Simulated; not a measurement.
# Si: scans of the energy surface

Aim: for Si, relax the cell, break the symmetry and see whether a relaxation comes back and disturb the structure and relax it again.

Program: an electronic-structure code. Level of theory: DFT LDA, scalar-relativistic, plane waves, PAW. These are calculated values, not measurements.

### Step 1. Starting point

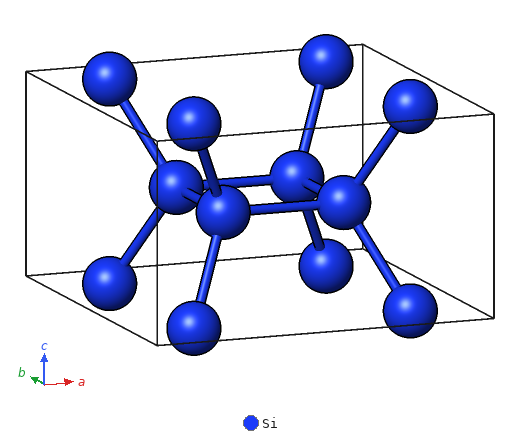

The starting structure, seen slightly off an axis (silicon blue). Atoms on the faces are drawn again on the opposite ones. The cell drawn here is the conventional one.

Coordinates:

```
Si
1.0
    -3.32544    3.32544    1.92239
     3.32544   -3.32544    1.92239
     3.32544    3.32544   -1.92239
Si
4
Cartesian
  1.1892 1.1892 0.0000
  2.1363 2.1363 1.9224
  2.1363 -2.1363 1.9224
  -2.1363 2.1363 1.9224
```

The structure comes from the Materials Project (structure only).

### Step 2. The relaxation

The input, input.yaml:

```yaml
crystal:
  lattice:
    - [-3.32544429, 3.32544429, 1.92238566]
    - [3.32544429, -3.32544429, 1.92238566]
    - [3.32544429, 3.32544429, -1.92238566]
  atoms:
    - { symbol: Si, position: [0.17880106, 0.17880106, 0.35760212] }
    - { symbol: Si, position: [0.82119894, 0.82119894, 0.64239788] }
    - { symbol: Si, position: [0.17880106, 0.82119894, 0.0] }
    - { symbol: Si, position: [0.82119894, 0.17880106, 0.0] }
basis:
  ecutwfc: 420
kpoints:
  mp_grid: { grid: [10, 10, 10] }
hamiltonian:
  xc: lda
scf:
  occupations: { method: gaussian, width: 0.01 }
output:
  forces: true
  stress: true
  eigenvalues: true
relax:
  adjacent_minimum: "off"
  f_tol: 0.005
  max_steps: 80
  cell: { stress_tol: 0.05 }
```

Launch:

```
> dft run input.yaml --threads 1 --pin off --max-ram 2560MiB --backend cpu --events-out ev --progress --plain --runs-dir out
```

The log of the run:

```text
Warning: RAYON_NUM_THREADS=1 ignored (pool sized by the plan → 1); use --threads N
Engine: dft, x86_64-unknown-linux-gnu
Pseudopotentials: kind: paw
Pseudopotential: Si, paw, valence charge 4, recommended cutoff 420 eV (normal), Si.paw
Functional definition: SPW92
  exchange = slater_x
  correlation = pw_c
Crystal: 4 atoms, lattice volume = 85.035 Å³
Basis set: ecut = 420 eV, 1655 PW (Γ)
Bands: 12, of which v1, the nominal top of the filled ones, is band 8 counted from 1 (7 counted from 0)
Symmetry: 16 space group operations
Space group: I4/mmm (ITA 139), of the structure as read, at distance tolerance 4.4e-5 Å
k-points: 102 of 1000
Non-local potential: Si, projectors of the file, l = 0: 2, l = 1: 2, l = 2: 2
PAW form: soft (Blöchl's): semilocal exchange-correlation on the pseudo side does not see the compensation charge
PAW frozen core: Si, regenerated for the run's functional, and the local potential with it (the file was generated under x = pbe(κ = 0.804, μ = 0.2195149727645171), c = pbe(β = 0.06672455060314922))
PAW one-centre angular grid: Si, 110 points (default); XC on 64 Gauss nodes
Initial density: superposition of atomic densities (neutral atoms: chi_scale 0, normalization atom), corrected by the library's trained network
Initial wavefunctions: pseudopotential atomic-orbital guess
Functional: x = slater, c = lda
SCF iter   1: F=—  HF=-2434.128748 eV  |F-HF|=—  |Δ(HF+E_count)|=         —  Δρ=3.49e-3  dr2=8.72e-3  ethr=1.77e-3  ⟨swp⟩=6.5  Hψ=9066  notcnv=0
preconditioner: auto → none  [insulator: Δε(μ)=0.276 eV  Ē_g=7.677 eV  σ=0.010 eV  W_gap=1.00  n_scr=16 (ndim 8)  ℏωp=16.1 eV  f_vac=0.000  D(μ)=0.00/eV (n_scr^D=0)  ε∞_Penn≈5.4]
SCF iter   2: F=—  HF=-2434.126769 eV  |F-HF|=—  |Δ(HF+E_count)|=   1.98e-3  Δρ=1.60e-3  dr2=1.31e-3  ethr=5.45e-5  ⟨swp⟩=2.9  Hψ=3156  notcnv=0
SCF iter   3: F=—  HF=-2434.126573 eV  |F-HF|=—  |Δ(HF+E_count)|=   1.96e-4  Δρ=4.03e-4  dr2=1.76e-4  ethr=8.21e-6  ⟨swp⟩=2.8  Hψ=2384  notcnv=0
SCF iter   4: F=—  HF=-2434.126536 eV  |F-HF|=—  |Δ(HF+E_count)|=   3.74e-5  Δρ=7.44e-5  dr2=3.67e-6  ethr=1.10e-6  ⟨swp⟩=2.6  Hψ=1961  notcnv=0
SCF iter   5: F=—  HF=-2434.126536 eV  |F-HF|=—  |Δ(HF+E_count)|=   5.67e-8  Δρ=8.24e-6  dr2=5.09e-8  ethr=2.29e-8  ⟨swp⟩=2.2  Hψ=2034  notcnv=0
SCF iter   6: F=-2434.126536 eV  HF=-2434.126536 eV  |F-HF|=2.97e-10  |Δ(HF+E_count)|=   4.24e-9  Δρ=1.53e-6  dr2=1.12e-9  ethr=3.18e-10  ⟨swp⟩=2.5  Hψ=4562  notcnv=0
SCF 1 converged in 6 iterations: F = -2434.126536 eV  dr2 = 1.12e-9
relax step   1: F+E_penalty+E_count = -2434.12653585 eV  Δ(F+E_penalty+E_count) = +0.000e0 eV  max|allowed force component| = 1.708e-2 eV/Å  Δτ_max = 0.0000 Å  P = -1.845 GPa  Ω = 85.035 Å³  (6 SCF iters, dr2 threshold 1.00e-7 eV, accepted)
Crystal: 4 atoms, lattice volume = 83.647 Å³
Initial density: handed on by an earlier stage of this run
Initial wavefunctions: those handed on with the density
iter 1 solved again at ethr=8.81e-6 eV; its pass at ethr=3.10e-3 eV (dr2=1.41e-3 eV) is discarded
SCF iter   1: F=—  HF=-2434.137566 eV  |F-HF|=—  |Δ(HF+E_count)|=         —  Δρ=1.04e-3  dr2=1.48e-3  ethr=8.81e-6  ⟨swp⟩=2.6  Hψ=9880  notcnv=0
preconditioner: auto → none  [insulator: Δε(μ)=0.233 eV  Ē_g=7.737 eV  σ=0.010 eV  W_gap=1.00  n_scr=16 (ndim 8)  ℏωp=16.2 eV  f_vac=0.000  D(μ)=0.00/eV (n_scr^D=0)  ε∞_Penn≈5.4]
SCF iter   2: F=—  HF=-2434.137009 eV  |F-HF|=—  |Δ(HF+E_count)|=   5.56e-4  Δρ=3.52e-4  dr2=1.36e-4  ethr=8.81e-6  ⟨swp⟩=2.7  Hψ=2339  notcnv=0
SCF iter   3: F=—  HF=-2434.136960 eV  |F-HF|=—  |Δ(HF+E_count)|=   4.96e-5  Δρ=7.41e-5  dr2=7.39e-6  ethr=8.49e-7  ⟨swp⟩=3.0  Hψ=2188  notcnv=0
SCF iter   4: F=—  HF=-2434.136957 eV  |F-HF|=—  |Δ(HF+E_count)|=   2.29e-6  Δρ=2.49e-5  dr2=4.36e-7  ethr=4.62e-8  ⟨swp⟩=2.3  Hψ=1906  notcnv=0
SCF iter   5: F=-2434.136957 eV  HF=-2434.136957 eV  |F-HF|=5.94e-10  |Δ(HF+E_count)|=   9.96e-8  Δρ=2.22e-6  dr2=2.81e-9  ethr=2.50e-9  ⟨swp⟩=5.0  Hψ=5884  notcnv=0
SCF 2 converged in 5 iterations: F = -2434.136957 eV  dr2 = 2.81e-9
relax step   2: F+E_penalty+E_count = -2434.13695734 eV  Δ(F+E_penalty+E_count) = -1.042e-2 eV  max|allowed force component| = 7.713e-3 eV/Å  Δτ_max = 0.0009 Å  P = -0.440 GPa  Ω = 83.647 Å³  energy of the carried Pulay correction = +3.411e-4 eV  (5 SCF iters, dr2 threshold 4.00e-7 eV, accepted)
Crystal: 4 atoms, lattice volume = 83.192 Å³
Basis set: ecut = 420 eV, 1631 PW (Γ)
iter 1 solved again at ethr=9.40e-7 eV; its pass at ethr=3.10e-3 eV (dr2=1.50e-4 eV) is discarded
SCF iter   1: F=—  HF=-2434.137718 eV  |F-HF|=—  |Δ(HF+E_count)|=         —  Δρ=3.51e-4  dr2=1.56e-4  ethr=9.40e-7  ⟨swp⟩=2.4  Hψ=9560  notcnv=0
preconditioner: auto → none  [insulator: Δε(μ)=0.208 eV  Ē_g=7.751 eV  σ=0.010 eV  W_gap=1.00  n_scr=16 (ndim 8)  ℏωp=16.3 eV  f_vac=0.000  D(μ)=0.00/eV (n_scr^D=0)  ε∞_Penn≈5.4]
SCF iter   2: F=—  HF=-2434.137662 eV  |F-HF|=—  |Δ(HF+E_count)|=   5.57e-5  Δρ=1.27e-4  dr2=1.58e-5  ethr=9.40e-7  ⟨swp⟩=2.4  Hψ=2068  notcnv=0
SCF iter   3: F=—  HF=-2434.137657 eV  |F-HF|=—  |Δ(HF+E_count)|=   5.22e-6  Δρ=2.46e-5  dr2=8.06e-7  ethr=9.90e-8  ⟨swp⟩=2.9  Hψ=2134  notcnv=0
SCF iter   4: F=-2434.137657 eV  HF=-2434.137657 eV  |F-HF|=1.25e-8  |Δ(HF+E_count)|=   2.24e-7  Δρ=8.76e-6  dr2=5.04e-8  ethr=2.50e-9  ⟨swp⟩=5.5  Hψ=6247  notcnv=0
SCF 3 converged in 4 iterations: F = -2434.137657 eV  dr2 = 5.04e-8
relax step   3: F+E_penalty+E_count = -2434.13765699 eV  Δ(F+E_penalty+E_count) = -6.996e-4 eV  max|allowed force component| = 3.499e-3 eV/Å  Δτ_max = 0.0013 Å  P = +0.023 GPa  Ω = 83.192 Å³  energy of the carried Pulay correction = +4.540e-4 eV  (4 SCF iters, dr2 threshold 4.00e-7 eV, accepted)
Initial wavefunctions: pseudopotential atomic-orbital guess (no wavefunctions were taken with the density)
iter 1 solved again at ethr=1.14e-7 eV; its pass at ethr=3.10e-3 eV (dr2=1.83e-5 eV) is discarded
SCF iter   1: F=—  HF=-2434.137246 eV  |F-HF|=—  |Δ(HF+E_count)|=         —  Δρ=2.00e-5  dr2=7.68e-8  ethr=1.14e-7  ⟨swp⟩=3.0  Hψ=12989  notcnv=0
preconditioner: auto → none  [insulator: Δε(μ)=0.203 eV  Ē_g=7.749 eV  σ=0.010 eV  W_gap=1.00  n_scr=16 (ndim 8)  ℏωp=16.3 eV  f_vac=0.000  D(μ)=0.00/eV (n_scr^D=0)  ε∞_Penn≈5.4]
SCF iter   2: F=—  HF=-2434.137246 eV  |F-HF|=—  |Δ(HF+E_count)|=   7.30e-7  Δρ=9.87e-6  dr2=1.60e-8  ethr=4.80e-10  ⟨swp⟩=2.3  Hψ=1972  notcnv=0
SCF iter   3: F=—  HF=-2434.137246 eV  |F-HF|=—  |Δ(HF+E_count)|=   2.58e-8  Δρ=1.69e-6  dr2=2.33e-9  ethr=9.97e-11  ⟨swp⟩=2.0  Hψ=2006  notcnv=0
SCF iter   4: F=-2434.137246 eV  HF=-2434.137246 eV  |F-HF|=2.73e-12  |Δ(HF+E_count)|=  1.28e-10  Δρ=1.46e-7  dr2=5.56e-12  ethr=1.00e-12  ⟨swp⟩=3.9  Hψ=5485  notcnv=0
SCF 4 converged in 4 iterations: F = -2434.137246 eV  dr2 = 5.56e-12
relax step   4: F+E_penalty+E_count = -2434.13724561 eV  Δ(F+E_penalty+E_count) = +4.114e-4 eV  max|allowed force component| = 3.500e-3 eV/Å  Δτ_max = 0.0000 Å  P = +0.016 GPa  Ω = 83.192 Å³  stress off target by 4.09e-2 GPa  SCF on the basis re-selected at this cell (its energy is not comparable with the rows above)  (4 SCF iters)
basis re-selected at this cell: Δ(F+E_penalty+E_count) = +4.114e-4 eV, ΔP = -0.007 GPa vs the last step (what re-selecting the basis moved, of the pressure what is left beyond the Pulay correction that the steps carried, after the strain that the cell walked since its last selection, with what the two solves' SCF thresholds leave and, on support functions, any second-order correction that the steps lacked; it is no measure of the basis error at this ecutwfc). This SCF's stress stands 4.09e-2 GPa from its target on what of the cell is left free (relax.cell.stress_tol is 5.00e-2 GPa) and its largest allowed force component is 3.50e-3 eV/Å (relax.f_tol is 5.00e-3 eV/Å): within both
SCF converged after 4 iterations
Free energy (F): -2434.137246 eV
Harris-Foulkes:  -2434.137246 eV  (|F-HF|=2.73e-12)
Internal energy: -2434.137246 eV  (E = F + TS)
E sigma→0 (E₀):  -2434.137246 eV
Fermi energy:    5.974015 eV
--- Per-component energies (eV) ---
  E_band       = 9.374428
  E_kinetic    = 162.530377
  E_local      = -140.137443  (includes V_loc(G=0)·N_el)
  E_nonlocal   = 108.535075
  E_hartree    = 39.332706
  E_xc         = -219.372287
  E_vxc        = -188.681157  (∫ρ·V_xc dr)
  E_paw        = -1944.609842  (= ΣΔE_a)
  E_vpaw       = -11.537847  (= ΣTr[D̂ρ^β])
  E_aug_tail   = 0.000023  (compensation charges beyond the density's cutoff)
  E_ewald      = -440.753177
  E_core_change = 0.337323  (= ΣΔE_core)
  E_smearing   = -0.000000  (= −TS)
  E_closure    = 0.000000  (closes the sum)
  Σ components = -2434.137246   (vs F -2434.137246, Δ=0.00e0)
--- Forces (eV/Å), atoms counted from 1 ---
  atom   1  Si    -0.00349962    -0.00349962     0.00000000
  atom   2  Si     0.00349962     0.00349962     0.00000000
  atom   3  Si     0.00349962    -0.00349962     0.00000000
  atom   4  Si    -0.00349962     0.00349962     0.00000000
  max |Σ_I F_I| component: 9.54e-18 eV/Å
--- Stress (GPa, compression-positive) ---
        0.040913       0.000000       0.000000
        0.000000       0.040913       0.000000
        0.000000       0.000000      -0.033557
  P = ⅓ Tr σ = 0.0161 GPa (0.161 kbar)
--- Band table (eV; the first three rows and the last of 102) ---
  k-point 0: bands = ["-6.3295", "-2.0131", "0.2340", "0.2340", "2.0190", "4.3583", "4.3583", "5.3019", "7.2415", "7.4254", "7.4254", "8.1251"]
  k-point 1: bands = ["-6.2734", "-2.2536", "0.2442", "0.2785", "2.3202", "4.2911", "4.3443", "4.9451", "7.0971", "7.4208", "7.8214", "8.0440"]
  k-point 2: bands = ["-6.1074", "-2.8156", "0.2942", "0.4063", "2.9887", "4.1376", "4.2788", "4.3083", "6.6670", "7.8681", "7.9090", "7.9329"]
  k-point 101: bands = ["-4.0781", "-4.0781", "-3.4000", "0.7050", "2.8770", "5.6463", "5.8729", "5.8729", "6.1328", "9.1684", "9.3507", "9.8733"]
--- Relaxed structure (3 steps of the walk, 3 accepted, 1 SCFs on fresh bases) ---
  F+E_penalty+E_count = -2434.13724561 eV   max|allowed force component| = 3.500e-3 eV/Å   (the final SCF, on the basis selected at the relaxed cell)
  cell:  # Å, volume = 83.1925 Å³
    - [-3.301271858307381, 3.301271858307381, 1.908364947958928]
    - [3.301271858307381, -3.301271858307381, 1.908364947958928]
    - [3.301271858307381, 3.301271858307381, -1.908364947958928]
  atoms:
    - { symbol: Si, position: [0.17884332994846308, 0.17884332994846308, 0.35768665989692616] }
    - { symbol: Si, position: [0.821156670051537, 0.821156670051537, 0.6423133401030738] }
    - { symbol: Si, position: [0.17884332994846303, 0.8211566700515369, 0.0] }
    - { symbol: Si, position: [0.8211566700515369, 0.17884332994846303, 0.0] }
```

Run time: 50 s. Hardware: 1 thread of Intel Xeon at 2.50GHz (Skylake/Cascade Lake), shared host; peak memory 0.42 GiB.

The steps of the relaxation:

| step | energy from step 1 (eV/cell) | largest force component (eV/Å) | pressure (GPa) | volume (Å³) |
| --- | --- | --- | --- | --- |
| 1 | 0.0000 | 0.0171 | -1.85 | 85.04 |
| 2 | -0.0104 | 0.0077 | -0.44 | 83.65 |
| 3 | -0.0111 | 0.0035 | 0.02 | 83.19 |
| 4 | -0.0107 | 0.0035 | 0.02 | 83.19 |

Step 1 is the start. Step 4 repeats the geometry before it on a plane-wave basis chosen anew for that cell, so its energy need not be comparable with the rows above.

Lengths and angles in the start's conventional setting:

|  | before | after | change |
| --- | --- | --- | --- |
| a (Å) | 6.651 | 6.603 | -0.7 % |
| b (Å) | 6.651 | 6.603 | -0.7 % |
| c (Å) | 3.845 | 3.817 | -0.7 % |
| volume (Å³/atom) | 21.26 | 20.80 | -2.2 % |
| shortest distance (Å) | 2.343 | 2.325 | -0.7 % |
| space group (0.01 Å) | I4/mmm | I4/mmm | same |

Forces and stress were held to the start's 16 operations: a distortion of lower symmetry was not tested.

### Step 3. The undisturbed cell

The input, input.yaml:

```yaml
crystal:
  lattice:
    - [-3.3012718583, 3.3012718583, 1.908364948]
    - [3.3012718583, -3.3012718583, 1.908364948]
    - [3.3012718583, 3.3012718583, -1.908364948]
  atoms:
    - { symbol: Si, position: [0.1788433299, 0.1788433299, 0.3576866599] }
    - { symbol: Si, position: [0.8211566701, 0.8211566701, 0.6423133401] }
    - { symbol: Si, position: [0.1788433299, 0.8211566701, 0.0] }
    - { symbol: Si, position: [0.8211566701, 0.1788433299, 0.0] }
basis:
  ecutwfc: 420
kpoints:
  mp_grid: { grid: [10, 10, 10] }
hamiltonian:
  xc: lda
scf:
  occupations: { method: gaussian, width: 0.03 }
output:
  forces: true
  stress: true
  eigenvalues: true
```

Launch:

```
> dft run input.yaml --threads 1 --pin off --max-ram 2560MiB --backend cpu --events-out ev --progress --plain --runs-dir out
```

The log of the run:

```text
Warning: RAYON_NUM_THREADS=1 ignored (pool sized by the plan → 1); use --threads N
[... 6 set-up lines as earlier in the session ...]
Crystal: 4 atoms, lattice volume = 83.192 Å³
Basis set: ecut = 420 eV, 1631 PW (Γ)
Bands: 12, of which v1, the nominal top of the filled ones, is band 8 counted from 1 (7 counted from 0)
[... 2 set-up lines as earlier in the session ...]
k-points: 102 of 1000
[... 7 set-up lines as earlier in the session ...]
SCF iter   1: F=—  HF=-2434.139623 eV  |F-HF|=—  |Δ(HF+E_count)|=         —  Δρ=3.50e-3  dr2=8.83e-3  ethr=1.77e-3  ⟨swp⟩=6.3  Hψ=9089  notcnv=0
preconditioner: auto → none  [insulator: Δε(μ)=0.226 eV  Ē_g=7.756 eV  σ=0.030 eV  W_gap=1.00  n_scr=16 (ndim 8)  ℏωp=16.3 eV  f_vac=0.000  D(μ)=0.00/eV (n_scr^D=0)  ε∞_Penn≈5.4]
SCF iter   2: F=—  HF=-2434.137477 eV  |F-HF|=—  |Δ(HF+E_count)|=   2.15e-3  Δρ=1.59e-3  dr2=1.28e-3  ethr=5.52e-5  ⟨swp⟩=2.8  Hψ=3071  notcnv=0
SCF iter   3: F=—  HF=-2434.137279 eV  |F-HF|=—  |Δ(HF+E_count)|=   1.98e-4  Δρ=4.05e-4  dr2=1.67e-4  ethr=7.98e-6  ⟨swp⟩=2.5  Hψ=2068  notcnv=0
SCF iter   4: F=—  HF=-2434.137246 eV  |F-HF|=—  |Δ(HF+E_count)|=   3.33e-5  Δρ=8.31e-5  dr2=4.29e-6  ethr=1.04e-6  ⟨swp⟩=2.5  Hψ=1939  notcnv=0
SCF iter   5: F=—  HF=-2434.137246 eV  |F-HF|=—  |Δ(HF+E_count)|=   1.51e-7  Δρ=8.16e-6  dr2=4.78e-8  ethr=2.68e-8  ⟨swp⟩=2.2  Hψ=2017  notcnv=0
SCF iter   6: F=-2434.137246 eV  HF=-2434.137246 eV  |F-HF|=3.32e-10  |Δ(HF+E_count)|=   2.78e-9  Δρ=1.57e-6  dr2=1.11e-9  ethr=2.99e-10  ⟨swp⟩=2.5  Hψ=4712  notcnv=0
SCF 1 converged in 6 iterations: F = -2434.137246 eV  dr2 = 1.11e-9
SCF converged after 6 iterations
Free energy (F): -2434.137246 eV
Harris-Foulkes:  -2434.137246 eV  (|F-HF|=3.32e-10)
Internal energy: -2434.137246 eV  (E = F + TS)
E sigma→0 (E₀):  -2434.137246 eV
Fermi energy:    5.971406 eV
--- Per-component energies (eV) ---
  E_band       = 9.374518
  E_kinetic    = 162.530357
  E_local      = -140.137342  (includes V_loc(G=0)·N_el)
  E_nonlocal   = 108.534997
  E_hartree    = 39.332679
  E_xc         = -219.372275
  E_vxc        = -188.681145  (∫ρ·V_xc dr)
  E_paw        = -1944.609831  (= ΣΔE_a)
  E_vpaw       = -11.537827  (= ΣTr[D̂ρ^β])
  E_aug_tail   = 0.000023  (compensation charges beyond the density's cutoff)
  E_ewald      = -440.753177
  E_core_change = 0.337323  (= ΣΔE_core)
  E_smearing   = -0.000000  (= −TS)
  E_closure    = -0.000000  (closes the sum)
  Σ components = -2434.137246   (vs F -2434.137246, Δ=0.00e0)
--- Forces (eV/Å), atoms counted from 1 ---
  atom   1  Si    -0.00349736    -0.00349736     0.00000000
  atom   2  Si     0.00349736     0.00349736     0.00000000
  atom   3  Si     0.00349736    -0.00349736    -0.00000000
  atom   4  Si    -0.00349736     0.00349736    -0.00000000
  max |Σ_I F_I| component: 6.94e-18 eV/Å
--- Stress (GPa, compression-positive) ---
        0.040929      -0.000000       0.000000
       -0.000000       0.040929       0.000000
        0.000000       0.000000      -0.033560
  P = ⅓ Tr σ = 0.0161 GPa (0.161 kbar)
--- Band table (eV; the first three rows and the last of 102) ---
  k-point 0: bands = ["-6.3295", "-2.0131", "0.2341", "0.2341", "2.0190", "4.3583", "4.3583", "5.3019", "7.2415", "7.4254", "7.4254", "8.1251"]
  k-point 1: bands = ["-6.2734", "-2.2536", "0.2442", "0.2785", "2.3202", "4.2911", "4.3443", "4.9451", "7.0971", "7.4208", "7.8214", "8.0440"]
  k-point 2: bands = ["-6.1074", "-2.8156", "0.2942", "0.4063", "2.9887", "4.1376", "4.2788", "4.3083", "6.6670", "7.8681", "7.9091", "7.9329"]
  k-point 101: bands = ["-4.0781", "-4.0781", "-3.3999", "0.7050", "2.8770", "5.6463", "5.8729", "5.8729", "6.1328", "9.1684", "9.3507", "9.8733"]
```

It took 11 s on 1 thread of Intel Xeon at 2.50GHz (Skylake/Cascade Lake), shared host; peak memory 0.38 GiB.

The reference gives a free energy of -2434.1372 eV, pressure 0.02 GPa, largest force 0.005 eV/Å and gap on the mesh 0.20 eV.

### Step 4. The disturbance

All atoms moved at random, sigma 0.25 Å a component, cell strained at random, sigma 0.06. Displacements in the unstrained cell, with the mean shift removed:

```csv
atom,ux (Å),uy (Å),uz (Å)
Si1,0.125,-0.110,-0.053
Si2,-0.263,0.275,0.183
Si3,0.183,0.237,0.055
Si4,-0.045,-0.402,-0.185
```

Strain (xx, yy, zz, yz, xz, xy; engineering shear): (0.0544, -0.0239, -0.0234, 0.0240, -0.0670, 0.0454).

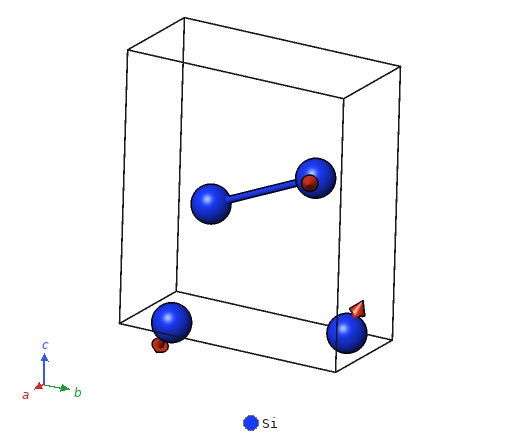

The displacements as arrows, enlarged. Each atom of the cell is drawn once.

(Continued in part 2 of 4.)
